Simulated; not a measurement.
# ZrSeS: electron bands

A single layer of ZrSeS with a hexagonal cell, 3.0 Å from its lowest to its highest nuclei; a = 3.744 Å in the plane. The bands below were calculated with the PBE functional (a plane-wave cutoff of 420 eV and 7 × 7 × 1 k-points). Zero is the top of the valence band.

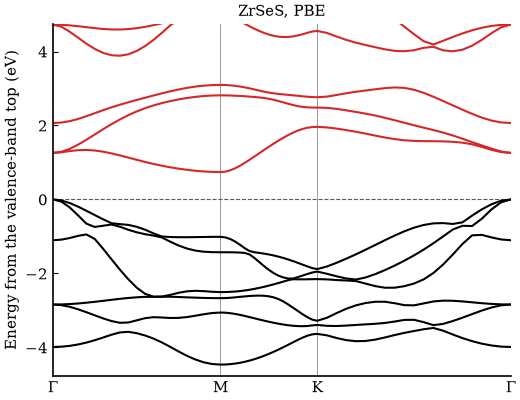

Along this path the valence-band top lies at Γ and the conduction-band bottom at M. The gap between them is 0.74 eV and indirect; the smallest vertical gap is 1.26 eV, at Γ. The top valence bands (6 of them) reach down to −4.5 eV. Gaps from PBE tend to fall short of measured ones, often by a third or more. The run leaves out spin–orbit coupling, which splits some of these bands by up to a few tenths of an eV.

| point | highest filled (eV) | lowest empty (eV) | difference (eV) |
| --- | --- | --- | --- |
| Γ | 0.00 | 1.26 | 1.26 |
| M | −1.01 | 0.74 | 1.75 |
| K | −1.88 | 1.96 | 3.85 |

Cost of the run (SCF and bands, PBE, ZrSeS, 3 atoms, k-mesh 7×7×1, cutoff 420 eV): 2.4 s of wall time on 4 threads of AMD EPYC 9R45 (Zen 5), shared host.
